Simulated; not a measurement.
# Infrared spectrum of N₂ from first principles

N₂ in the tetragonal space group P4₂/mnm; a = 3.715 Å and c = 4.960 Å. Zone-centre modes computed with LDA by linear response, at the computed lattice constants. Each line is drawn with a width of 10 cm⁻¹, chosen for the plot; the lines are those of transverse modes, and the longitudinal ones of polar modes lie higher.

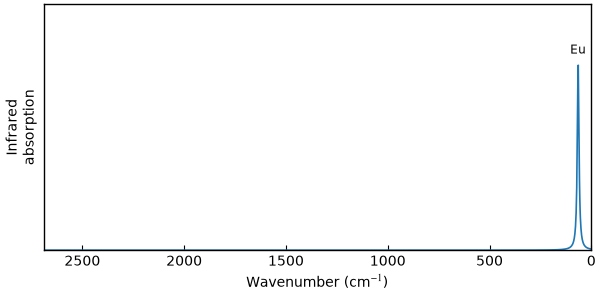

The primitive cell has four atoms, so there are 9 optical modes at the zone centre; they fall on seven frequencies. Only the Eu mode at 64.7 cm⁻¹ shows in the infrared spectrum.

The run says nothing on whether this crystal structure is the stable one.

Cost of the run (DFPT phonons, LDA, N, 4 atoms, k-mesh 6×6×6, cutoff 420 eV): 27 s of wall time on 2 threads of Arm Neoverse V2, shared host.
